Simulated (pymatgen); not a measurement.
# TiP₂O₇: X-ray and neutron lines compared

TiP₂O₇ in the cubic space group Pa3̄; a = 8.133 Å (computed by DFT). Both patterns were computed from this one structure by kinematic theory, for Mo Kα radiation (0.7107 Å) and neutrons of 1.622 Å (nuclear scattering alone). The axis Q = 4π sin θ/λ doesn’t depend on the wavelength, so lines of the same planes stand at the same place.

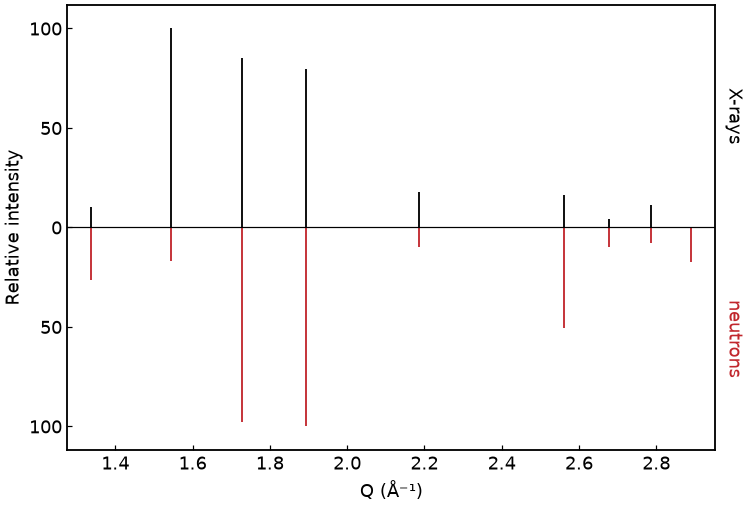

In the range that both cover, (200) (d = 4.066 Å) is the strongest line with X-rays and (211) (d = 3.320 Å) with neutrons. (311) goes from 16 % with X-rays to 50 % with neutrons. (200) goes from 100 % with X-rays to 17 % with neutrons. X-rays scatter from electrons, so Ti with 22 of them outweighs O with 8, and the atoms' scattering falls off towards high Q. Neutrons scatter from nuclei, without such a fall-off, and with scattering lengths that have nothing to do with the number of electrons: −3.4 fm for Ti, 5.1 fm for P and 5.8 fm for O. The negative sign of Ti means a phase opposite to that of the other nuclei. Both patterns are scaled to their strongest line in the range shown; lines under about 0.5 % are missing. The run says nothing on whether this crystal structure is the stable one.

Measured cost of the runs behind these results (pymatgen, TiP2O7), all on 1 thread of Arm Neoverse V1, shared host:

| run | wall time |
| --- | --- |
| X-ray powder pattern | 1.4 s |
| neutron powder pattern | 1.4 s |
